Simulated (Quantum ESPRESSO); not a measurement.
# KClO2: valence-band photoemission, part 15 of 15

Aim: the valence spectrum of KClO2 from He I to hard X-rays, and which orbitals make each feature.

Quantum ESPRESSO 7.5; DFT, PBEsol, plane waves, ultrasoft GBRV pseudopotentials, scalar-relativistic (the session's first sound run).

So far. Step 13 (Other settings: self-consistent run: diagonalization = …): Against step 2 (now other solver), the free energy stays within 0.05 meV an atom, the gap on the k-mesh stays at 2.19 eV and the pressure goes from 0.117 GPa to 0.133 GPa. The two runs end at the same energy.

## (16) Projected DOS and spectra: ecutrho = 320.0

Level of this step: DFT, PBEsol, plane waves, ultrasoft GBRV pseudopotentials, scalar-relativistic; changed: ecutrho = 320.0 (Quantum ESPRESSO).

projwfc.x splits the states by atom and shell, which the spectra need, since each shell has its own cross section.

projwfc.in

```
&projwfc
  prefix = 'pes'
  outdir = './tmp'
  filpdos = 'pes'
  ngauss = 0
  degauss = 0.00735
  DeltaE = 0.05
  Emin = -23.59
  Emax = 18.41
/
```

Command:

```
$ OMP_NUM_THREADS=1 mpirun -n 4 projwfc.x -nk 4 -in projwfc.in > projwfc.out
```

Log:

```text
[banner, memory and clock lines left out]
Program PROJWFC v.7.5 starts

          URL

     ./tmp/pes.save/

     IMPORTANT: XC functional enforced from input :
     Exchange-correlation= PBESOL
                           (   1   4  10   8   0   0   0)
     Any further DFT definition will be discarded
     Please, verify this is what you really want

     G-vector sticks info

     negative rho (up, down):  2.535E-02 0.000E+00

     Gaussian broadening (read from input): ngauss,degauss=   0    0.007350

     Calling projwave ....

  Problem Sizes
  natomwfc =           40
  nbnd     =           48
  nkstot   =           84
  npwx     =         4198
  nkb      =          124

     Atomic states used for projection
     (read from pseudopotential files):

     state #   1: atom   1 (K  ), wfc  1 (l=0 m= 1)
     state #   2: atom   1 (K  ), wfc  2 (l=1 m= 1)
     state #   3: atom   1 (K  ), wfc  2 (l=1 m= 2)
     state #   4: atom   1 (K  ), wfc  2 (l=1 m= 3)
     state #   5: atom   1 (K  ), wfc  3 (l=0 m= 1)
     state #   6: atom   1 (K  ), wfc  4 (l=1 m= 1)
     state #   7: atom   1 (K  ), wfc  4 (l=1 m= 2)
     state #   8: atom   1 (K  ), wfc  4 (l=1 m= 3)
     state #   9: atom   2 (K  ), wfc  1 (l=0 m= 1)
     state #  10: atom   2 (K  ), wfc  2 (l=1 m= 1)
     state #  11: atom   2 (K  ), wfc  2 (l=1 m= 2)
     state #  12: atom   2 (K  ), wfc  2 (l=1 m= 3)
     state #  13: atom   2 (K  ), wfc  3 (l=0 m= 1)
     state #  14: atom   2 (K  ), wfc  4 (l=1 m= 1)
     state #  15: atom   2 (K  ), wfc  4 (l=1 m= 2)
     state #  16: atom   2 (K  ), wfc  4 (l=1 m= 3)
     state #  17: atom   3 (Cl ), wfc  1 (l=0 m= 1)
     state #  18: atom   3 (Cl ), wfc  2 (l=1 m= 1)
     state #  19: atom   3 (Cl ), wfc  2 (l=1 m= 2)
     state #  20: atom   3 (Cl ), wfc  2 (l=1 m= 3)
     state #  21: atom   4 (Cl ), wfc  1 (l=0 m= 1)
     state #  22: atom   4 (Cl ), wfc  2 (l=1 m= 1)
     state #  23: atom   4 (Cl ), wfc  2 (l=1 m= 2)
     state #  24: atom   4 (Cl ), wfc  2 (l=1 m= 3)
     state #  25: atom   5 (O  ), wfc  1 (l=0 m= 1)
     state #  26: atom   5 (O  ), wfc  2 (l=1 m= 1)
     state #  27: atom   5 (O  ), wfc  2 (l=1 m= 2)
     state #  28: atom   5 (O  ), wfc  2 (l=1 m= 3)
     state #  29: atom   6 (O  ), wfc  1 (l=0 m= 1)
     state #  30: atom   6 (O  ), wfc  2 (l=1 m= 1)
     state #  31: atom   6 (O  ), wfc  2 (l=1 m= 2)
     state #  32: atom   6 (O  ), wfc  2 (l=1 m= 3)
     state #  33: atom   7 (O  ), wfc  1 (l=0 m= 1)
     state #  34: atom   7 (O  ), wfc  2 (l=1 m= 1)
     state #  35: atom   7 (O  ), wfc  2 (l=1 m= 2)
     state #  36: atom   7 (O  ), wfc  2 (l=1 m= 3)
     state #  37: atom   8 (O  ), wfc  1 (l=0 m= 1)
     state #  38: atom   8 (O  ), wfc  2 (l=1 m= 1)
     state #  39: atom   8 (O  ), wfc  2 (l=1 m= 2)
     state #  40: atom   8 (O  ), wfc  2 (l=1 m= 3)

 k =   0.0000000000  0.0000000000  0.0000000000
==== e(   1) =   -24.56710 eV ====
     psi = 0.488*[#   1]+0.488*[#   9]+0.012*[#   5]+0.012*[#  13]
    |psi|^2 = 1.000
==== e(   2) =   -24.53075 eV ====
     psi = 0.497*[#   1]+0.497*[#   9]
    |psi|^2 = 1.000
==== e(   3) =   -18.65281 eV ====
     psi = 0.182*[#  17]+0.182*[#  21]+0.093*[#  25]+0.093*[#  29]+0.093*[#  33]
          +0.093*[#  37]+0.060*[#   5]+0.060*[#  13]+0.020*[#  20]+0.020*[#  24]
          +0.016*[#  27]+0.016*[#  31]+0.016*[#  35]+0.016*[#  39]+0.007*[#  28]
          +0.007*[#  32]+0.007*[#  36]+0.007*[#  40]+0.002*[#   1]+0.002*[#   9]

    |psi|^2 = 0.994
==== e(   4) =   -18.63345 eV ====
     psi = 0.167*[#  17]+0.167*[#  21]+0.088*[#   6]+0.088*[#  14]+0.086*[#  25]
          +0.086*[#  29]+0.086*[#  33]+0.086*[#  37]+0.022*[#  20]+0.022*[#  24]
          +0.017*[#  27]+0.017*[#  31]+0.017*[#  35]+0.017*[#  39]+0.007*[#  28]
          +0.007*[#  32]+0.007*[#  36]+0.007*[#  40]
    |psi|^2 = 0.994
==== e(   5) =   -15.02997 eV ====
     psi = 0.189*[#  25]+0.189*[#  29]+0.189*[#  33]+0.189*[#  37]+0.097*[#  19]
          +0.097*[#  23]+0.005*[#  27]+0.005*[#  31]+0.005*[#  35]+0.005*[#  39]
          +0.005*[#  28]+0.005*[#  32]+0.005*[#  36]+0.005*[#  40]
    |psi|^2 = 0.988
==== e(   6) =   -15.02996 eV ====
     psi = 0.190*[#  25]+0.190*[#  29]+0.190*[#  33]+0.190*[#  37]+0.096*[#  19]
          +0.096*[#  23]+0.005*[#  27]+0.005*[#  31]+0.005*[#  35]+0.005*[#  39]
          +0.004*[#  28]+0.004*[#  32]+0.004*[#  36]+0.004*[#  40]
    |psi|^2 = 0.989
==== e(   7) =    -8.71543 eV ====
     psi = 0.261*[#   2]+0.261*[#  10]+0.107*[#  17]+0.107*[#  21]+0.040*[#  25]
          +0.040*[#  29]+0.040*[#  33]+0.040*[#  37]+0.012*[#   6]+0.012*[#  14]
          +0.010*[#  27]+0.010*[#  31]+0.010*[#  35]+0.010*[#  39]+0.009*[#  20]
          +0.009*[#  24]+0.004*[#  28]+0.004*[#  32]+0.004*[#  36]+0.004*[#  40]
          +0.003*[#   4]+0.003*[#  12]
    |psi|^2 = 1.000
==== e(   8) =    -8.26012 eV ====
     psi = 0.211*[#  17]+0.211*[#  21]+0.106*[#  25]+0.106*[#  29]+0.106*[#  33]
          +0.106*[#  37]+0.035*[#  20]+0.035*[#  24]+0.010*[#  27]+0.010*[#  31]
          +0.010*[#  35]+0.010*[#  39]+0.009*[#  28]+0.009*[#  32]+0.009*[#  36]
          +0.009*[#  40]+0.002*[#   5]+0.002*[#  13]
    |psi|^2 = 0.998
==== e(   9) =    -8.14286 eV ====
     psi = 0.484*[#   4]+0.484*[#  12]+0.005*[#   8]+0.005*[#  16]+0.003*[#   2]
          +0.003*[#  10]+0.003*[#  20]+0.003*[#  24]+0.002*[#  27]+0.002*[#  31]
          +0.002*[#  35]+0.002*[#  39]
    |psi|^2 = 1.000
==== e(  10) =    -8.09941 eV ====
     psi = 0.489*[#   3]+0.489*[#  11]+0.005*[#   7]+0.005*[#  15]+0.001*[#  28]
          +0.001*[#  32]+0.001*[#  36]+0.001*[#  40]+0.001*[#  27]+0.001*[#  31]
          +0.001*[#  35]+0.001*[#  39]
    |psi|^2 = 1.000
==== e(  11) =    -8.07357 eV ====
     psi = 0.479*[#   4]+0.479*[#  12]+0.012*[#   2]+0.012*[#  10]+0.009*[#   8]
          +0.009*[#  16]
    |psi|^2 = 1.000
==== e(  12) =    -8.06107 eV ====
     psi = 0.488*[#   3]+0.488*[#  11]+0.010*[#   7]+0.010*[#  15]
    |psi|^2 = 1.000
==== e(  13) =    -7.98317 eV ====
     psi = 0.470*[#   2]+0.470*[#  10]+0.013*[#   6]+0.013*[#  14]+0.012*[#   4]
          +0.012*[#  12]+0.002*[#  26]+0.002*[#  30]+0.002*[#  34]+0.002*[#  38]

    |psi|^2 = 1.000
==== e(  14) =    -7.73249 eV ====
     psi = 0.218*[#   2]+0.218*[#  10]+0.110*[#  17]+0.110*[#  21]+0.064*[#  25]
          +0.064*[#  29]+0.064*[#  33]+0.064*[#  37]+0.030*[#  20]+0.030*[#  24]
[...]
|psi|^2 = 0.999
==== e(  15) =    -3.32167 eV ====
     psi = 0.237*[#  20]+0.237*[#  24]+0.094*[#  27]+0.094*[#  31]+0.094*[#  35]
[...]
+0.001*[#   9]
    |psi|^2 = 0.993
==== e(  16) =    -3.30776 eV ====
     psi = 0.136*[#  19]+0.136*[#  23]+0.085*[#  28]+0.085*[#  32]+0.085*[#  36]
[...]
+0.001*[#  35]+0.001*[#  39]
[...]
+0.006*[#  10]
[...]
psi = 0.489*[#   3]+0.489*[#  11]+0.010*[#   7]+0.010*[#  15]
[...]
+0.001*[#  36]+0.001*[#  40]
[...]
+0.002*[#  31]+0.002*[#  35]+0.002*[#  39]
[...]
+0.046*[#  25]+0.046*[#  29]+0.046*[#  33]+0.046*[#  37]
[...]
+0.047*[#  25]+0.047*[#  29]+0.047*[#  33]+0.047*[#  37]
[...]
+0.002*[#  38]
[...]
+0.001*[#   9]
[...]
+0.001*[#   5]+0.001*[#  13]
[...]
+0.002*[#  14]
[...]
+0.001*[#   8]+0.001*[#  12]+0.001*[#  16]
[...]
psi = 0.241*[#  26]+0.241*[#  30]+0.241*[#  34]+0.241*[#  38]
[...]
+0.001*[#  26]+0.001*[#  30]+0.001*[#  34]+0.001*[#  38]
[...]
+0.004*[#   3]+0.004*[#  11]+0.003*[#  19]+0.003*[#  23]
[...]
+0.001*[#   7]+0.001*[#  11]+0.001*[#  15]
[...]
+0.151*[#  38]+0.007*[#   5]+0.007*[#  13]
[...]
+0.002*[#  15]
[...]
+0.009*[#  25]+0.009*[#  29]+0.009*[#  33]+0.009*[#  37]
[...]
+0.002*[#   1]+0.002*[#   9]
[...]
+0.002*[#  28]+0.002*[#  32]+0.002*[#  36]+0.002*[#  40]
[...]
psi = 0.002*[#   7]+0.002*[#  15]+0.002*[#  19]+0.002*[#  23]
[...]
psi = 0.007*[#   7]+0.007*[#  15]
[...]
+0.001*[#  33]+0.001*[#  37]
[...]
+0.003*[#  38]
[...]
psi = 0.002*[#  26]+0.002*[#  30]+0.002*[#  34]+0.002*[#  38]
[...]
+0.002*[#  12]
[...]
k =   0.0000000000  0.0000000000  0.2001593032
[...]
+0.001*[#  13]
[...]
psi = 0.480*[#   1]+0.480*[#   9]+0.018*[#   6]+0.018*[#  14]
[...]
+0.002*[#   1]+0.002*[#   9]
[...]
+0.001*[#   1]+0.001*[#   9]
[...]
+0.001*[#  35]+0.001*[#  39]
[...]
psi = 0.489*[#   3]+0.489*[#  11]+0.006*[#   7]+0.006*[#  15]
[...]
psi = 0.489*[#   3]+0.489*[#  11]+0.008*[#   7]+0.008*[#  15]
[...]
+0.001*[#  33]+0.001*[#  37]
[...]
psi = 0.011*[#   7]+0.011*[#  15]
[...]
psi = 0.018*[#   7]+0.018*[#  15]
[...]
psi = 0.009*[#   6]+0.009*[#  14]+0.002*[#   8]+0.002*[#  16]
[...]
k =   0.0000000000  0.0000000000 -0.3002389548
[...]
psi = 0.471*[#   1]+0.471*[#   9]+0.028*[#   6]+0.028*[#  14]
[...]
psi = 0.471*[#   1]+0.471*[#   9]+0.028*[#   6]+0.028*[#  14]
[...]
psi = 0.489*[#   3]+0.489*[#  11]+0.007*[#   7]+0.007*[#  15]
[...]
psi = 0.489*[#   3]+0.489*[#  11]+0.007*[#   7]+0.007*[#  15]
[...]
psi = 0.020*[#   7]+0.020*[#  15]
[...]
psi = 0.020*[#   7]+0.020*[#  15]
[...]
k =   0.0900958732  0.0867743664  0.0000000000
[...]
psi = 0.241*[#  26]+0.241*[#  30]+0.241*[#  34]+0.241*[#  38]
[...]
k =   0.0900958732  0.0867743664  0.1000796516
[...]
psi = 0.241*[#  26]+0.241*[#  30]+0.241*[#  34]+0.241*[#  38]
[...]
k =   0.0900958732  0.0867743664  0.2001593032
[...]
+0.001*[#  27]+0.001*[#  31]+0.001*[#  35]+0.001*[#  39]
[...]
+0.002*[#   2]+0.002*[#  10]+0.001*[#   7]+0.001*[#  15]
[...]
+0.001*[#  32]+0.001*[#  36]+0.001*[#  40]+0.001*[#   5]
[...]
[... cut ...]
#   8]+0.140*[#  16]+0.014*[#  26]
[...]
+0.001*[#  25]+0.001*[#  29]+0.001*[#  33]+0.001*[#  37]
[...]
+0.001*[#   3]+0.001*[#  11]
[...]
+0.001*[#  36]+0.001*[#  40]+0.001*[#   1]+0.001*[#   9]
[...]
+0.002*[#  34]+0.002*[#  38]+0.002*[#  18]+0.002*[#  22]
[...]
k =  -0.0000000000 -0.5206461983  0.2001593032
[...]
+0.002*[#   6]+0.002*[#  14]
[...]
+0.002*[#   5]+0.002*[#  13]
[...]
+0.005*[#  40]+0.002*[#   3]+0.002*[#  11]
[...]
+0.010*[#  36]+0.010*[#  40]+0.003*[#   5]+0.003*[#  13]
[...]
+0.001*[#  39]+0.001*[#   5]+0.001*[#  13]
[...]
+0.001*[#  31]+0.001*[#  35]+0.001*[#  39]
[...]
+0.012*[#  15]
[...]
+0.001*[#   1]+0.001*[#   9]
[...]
+0.001*[#  25]+0.001*[#  29]+0.001*[#  33]+0.001*[#  37]
[...]
+0.001*[#  33]+0.001*[#  37]
[...]
+0.014*[#  15]+0.004*[#   3]+0.004*[#  11]
[...]
+0.005*[#  15]+0.002*[#   3]+0.002*[#  11]
[...]
+0.001*[#  37]
[...]
+0.001*[#  29]+0.001*[#  33]+0.001*[#  37]
[...]
+0.001*[#   4]+0.001*[#  12]
[...]
+0.001*[#   4]+0.001*[#  12]
[...]
+0.007*[#  39]
[...]
+0.001*[#  38]
[...]
+0.008*[#  39]
[...]
+0.001*[#  38]
[...]
==== e(  34) =    11.27403 eV ====
     psi = 0.122*[#   8]+0.122*[#  16]+0.040*[#   5]+0.040*[#  13]+0.007*[#  17]
[...]
+0.001*[#  37]+0.001*[#  20]+0.001*[#  24]
    |psi|^2 = 0.409
==== e(  35) =    11.85236 eV ====
     psi = 0.088*[#   5]+0.088*[#  13]+0.068*[#   6]+0.068*[#  14]+0.018*[#   8]
[...]
+0.002*[#  38]
    |psi|^2 = 0.415
==== e(  36) =    12.07452 eV ====
     psi = 0.171*[#   5]+0.171*[#  13]+0.067*[#   8]+0.067*[#  16]+0.014*[#   6]
[...]
|psi|^2 = 0.618
==== e(  37) =    12.41568 eV ====
     psi = 0.091*[#   8]+0.091*[#  16]+0.055*[#   5]+0.055*[#  13]+0.019*[#   6]
[...]
+0.002*[#  30]+0.002*[#  34]+0.002*[#  38]
    |psi|^2 = 0.453
==== e(  38) =    12.93912 eV ====
     psi = 0.146*[#   6]+0.146*[#  14]+0.007*[#   1]+0.007*[#   9]+0.003*[#  28]
[...]
+0.001*[#  33]+0.001*[#  37]
    |psi|^2 = 0.349
==== e(  39) =    12.99804 eV ====
     psi = 0.161*[#   7]+0.161*[#  15]+0.020*[#  19]+0.020*[#  23]+0.006*[#  28]
          +0.006*[#  32]+0.006*[#  36]+0.006*[#  40]+0.005*[#  27]+0.005*[#  31]
          +0.005*[#  35]+0.005*[#  39]+0.002*[#  25]+0.002*[#  29]+0.002*[#  33]
          +0.002*[#  37]+0.001*[#  26]+0.001*[#  30]+0.001*[#  34]+0.001*[#  38]

    |psi|^2 = 0.416
==== e(  40) =    13.18715 eV ====
     psi = 0.215*[#   7]+0.215*[#  15]+0.011*[#  19]+0.011*[#  23]+0.005*[#  27]
          +0.005*[#  31]+0.005*[#  35]+0.005*[#  39]+0.004*[#  26]+0.004*[#  30]
          +0.004*[#  34]+0.004*[#  38]+0.003*[#  28]+0.003*[#  32]+0.003*[#  36]
          +0.003*[#  40]+0.002*[#  25]+0.002*[#  29]+0.002*[#  33]+0.002*[#  37]

    |psi|^2 = 0.505
==== e(  41) =    13.52514 eV ====
     psi = 0.073*[#   7]+0.073*[#  15]+0.003*[#  19]+0.003*[#  23]+0.003*[#  27]
          +0.003*[#  31]+0.003*[#  35]+0.003*[#  39]+0.002*[#  26]+0.002*[#  30]
          +0.002*[#  34]+0.002*[#  38]+0.001*[#  25]+0.001*[#  29]+0.001*[#  33]
          +0.001*[#  37]
    |psi|^2 = 0.182
==== e(  42) =    13.59380
```

Run time: 3 s. Hardware: 4 MPI ranks of Arm Neoverse V1, shared host; 12 s of CPU time.

The DOS has structure finer than the step of the table below, so its rows give means over 2.5 eV, whole bins alone (the curve runs from -25.2 to 9.34 eV). Peaks (eV: height): total -23.36: 17.9, -19.86: 18.3, -12.86: 39.9, -3.36: 13.1; O 2p -8.06: 3.8, -6.96: 4.8, -3.16: 12.2, -0.56: 5.38; K 3p -12.86: 37.9; Cl 3p -19.86: 3.69, -8.06: 2.62, -6.96: 5.33, -0.56: 3.02; O 2s -23.36: 6.88, -19.86: 13.2, -13.46: 2.55.

The DOS by E, zero at the valence-band maximum; means over each step; 7 of 8 lines; values in states/eV/cell:

| E (eV) | total | O 2p | K 3p | Cl 3p | O 2s | K 4p | Cl 3s |
| --- | --- | --- | --- | --- | --- | --- | --- |
| -22.5 | 1.60 | 0.160 | 6.0e-4 | 0.0762 | 0.616 | 0.120 | 0.594 |
| -20.0 | 1.60 | 0.0607 | 0.00274 | 0.323 | 1.16 | 0.0314 | 2.8e-4 |
| -17.5 | 0 | 0 | 0 | 0 | 0 | 0 | 0 |
| -15.0 | 0.214 | 0.0194 | 0.0298 | 0.0181 | 0.0691 | 0.00732 | 0.0693 |
| -12.5 | 6.19 | 0.165 | 4.66 | 0.136 | 0.589 | 0.0578 | 0.556 |
| -10.0 | 0 | 0 | 0 | 0 | 0 | 0 | 0 |
| -7.5 | 4.80 | 2.06 | 0 | 2.10 | 0.392 | 0.137 | 0.0353 |
| -5.0 | 0.0982 | 0.0801 | 0 | 0.00321 | 6.2e-4 | 0.00335 | 0.00194 |
| -2.5 | 4.70 | 4.25 | 0 | 0.0923 | 0.00939 | 0.108 | 0.0560 |
| 0.0 | 1.60 | 0.978 | 0 | 0.553 | 9.5e-4 | 0.0170 | 1.6e-4 |
| 2.5 | 2.09 | 0.671 | 0 | 0.747 | 0.160 | 0.119 | 0.0844 |
| 5.0 | 2.48 | 0.527 | 0 | 0.496 | 0.0775 | 0.370 | 0.128 |
| 7.5 | 6.08 | 0.205 | 0 | 0.0991 | 0.0513 | 1.22 | 0.0462 |

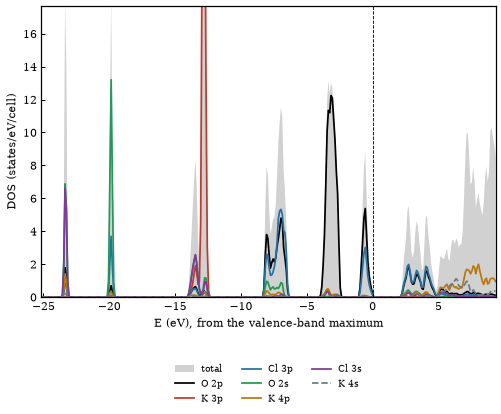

DOS, plotted against E. The peaks of deep states run off the scale.

Maxima picked by a test of local sharpness, so broad peaks and shoulders can be missing; peaks within 0.45 eV of a curve's cut are left out. Valence peaks, by row:

| photon energy (eV) | binding energy (eV) | height (% of the maximum within 13 eV) | main shell | its share (%) |
| --- | --- | --- | --- | --- |
| 21.2 | 7.935 | 42.52 | O 2p | 58.31 |
| 21.2 | 6.985 | 76.2 | Cl 3p | 54 |
| 21.2 | 3.135 | 100 | O 2p | 98.33 |
| 21.2 | 0.5853 | 49.82 | O 2p | 64.38 |
| 40.8 | 23.34 | 16.91 | O 2p | 40.95 |
| 40.8 | 19.89 | 16.11 | O 2s | 77.07 |
| 40.8 | 13.44 | 13.13 | O 2p | 31.64 |
| 40.8 | 12.84 | 26.26 | K 3p | 80.64 |
| 40.8 | 7.935 | 28.15 | O 2p | 89.32 |
| 40.8 | 6.985 | 40.27 | O 2p | 88.2 |
| 40.8 | 3.135 | 100 | O 2p | 99.69 |
| 40.8 | 0.5853 | 33.9 | O 2p | 95.93 |
| 1487 | 23.34 | 37.37 | Cl 3s | 54.2 |
| 1487 | 19.89 | 32.95 | O 2s | 89 |
| 1487 | 12.84 | 100 | K 3p | 91.1 |
| 1487 | 7.935 | 9.446 | Cl 3p | 46.06 |
| 1487 | 6.985 | 15.85 | Cl 3p | 63.81 |
| 1487 | 3.335 | 5.848 | O 2p | 62.89 |
| 1487 | 0.5853 | 5.744 | Cl 3p | 75.85 |
| 5950 | 23.34 | 79.15 | Cl 3s | 69.3 |
| 5950 | 19.89 | 46 | O 2s | 93.51 |
| 5950 | 13.49 | 59.83 | Cl 3s | 58.27 |
| 5950 | 12.84 | 100 | K 3p | 81.99 |
| 5950 | 7.935 | 10.04 | O 2s | 54.87 |
| 5950 | 6.985 | 15.75 | Cl 3p | 50.77 |
| 5950 | 3.435 | 6.119 | Cl 3s | 63.74 |
| 5950 | 0.5853 | 4.11 | Cl 3p | 83.84 |

Spectra as before, but with a recipe of its own (widths, and in some runs the light), which changes peak heights and what is resolved: Gaussian 0.3 eV, Lorentzian 0.2 eV plus 0 times the binding energy, unpolarised light, analyser at 54.7°, Fermi edge at 300 K; some photon energies differ too.

The gap from the DOS mesh moves by 0.00 eV at most against the base run, so this change doesn't matter for them.

## (17) Outcome

```json
{
 "least gap on the mesh and the path": "2.19 eV",
 "strongest listed peak within 13 eV of the zero, at 1486.7 eV": "12.8 eV binding, mostly K 3p",
 "strongest listed peak within 13 eV of the zero, at 21.2 eV": "3.2 eV binding, mostly O 2p",
 "PBEsol": "gap 2.19 eV, highest Al Kα peak within 13 eV at 12.8 eV (K 3p)",
 "LDA": "gap 2.11 eV, highest Al Kα peak within 13 eV at 12.8 eV (K 3p)",
 "coarse-dos": "gap 2.19 eV on a coarse mesh, an upper bound, highest Al Kα peak within 13 eV at 12.9 eV (K 3p)",
 "other settings": "gap 2.19 eV, highest Al Kα peak within 13 eV at 12.8 eV (K 3p)"
}
```

KClO2 is an insulator or semiconductor at the base level (gap 2.19 eV), and its valence spectrum changes with photon energy as the shells' cross sections do. At 21.2 eV the valence spectrum has its highest listed peaks within 10.8 eV at 0.6 eV (O 2p), 3.2 eV (O 2p), 7.0 eV (Cl 3p) and 8.0 eV (Cl 3p). At 1486.7 eV the valence spectrum has its highest listed peak within 13 eV at 12.8 eV (K 3p). The shell named is the one with most of the intensity, cross sections included, not always the one with most states there. In the main run, from 1486.7 eV towards hard X-rays the Cl 3s share grows by 26 points, as its cross section falls more slowly with photon energy than those of the shells it gains on. With LDA, the gap moves from 2.19 to 2.11 eV. With LDA, the gap on the path moves from 2.19 to 2.11 eV. With coarser mesh for the DOS, the gap stays within 0.02 eV. At 21.2 eV the area is led by O 2p (64 %), at 8047.8 eV by Cl 3s (46 %), a shell that the model's window at 21.2 eV leaves out. These are Kohn–Sham levels; self-energy shifts and satellites are missing. Each run has its own recipe for the spectra (widths, photon energies, in some runs the light), so peak heights and places can differ between runs for that reason too. Semilocal Kohn–Sham gaps are too small as a rule.

[Logs are printed without paths, hosts, clocks, repeated set-up lines and the standing remarks that a program may print on its own settings, such as how far it seeks lower states.]

[Hosts, paths, dates, database ids (printed as entryN), source tags and the programs' standing remarks are cut or masked in the printed files.]

[Maps of the electrostatic potential energy from the unnamed code leave out the sawtooth potential of an applied field or a dipole correction, so their vacuum need not be flat; work functions include it.]

[Peak lists hold at most the 14 tallest peaks of each spectrum; further lines can be left out.]
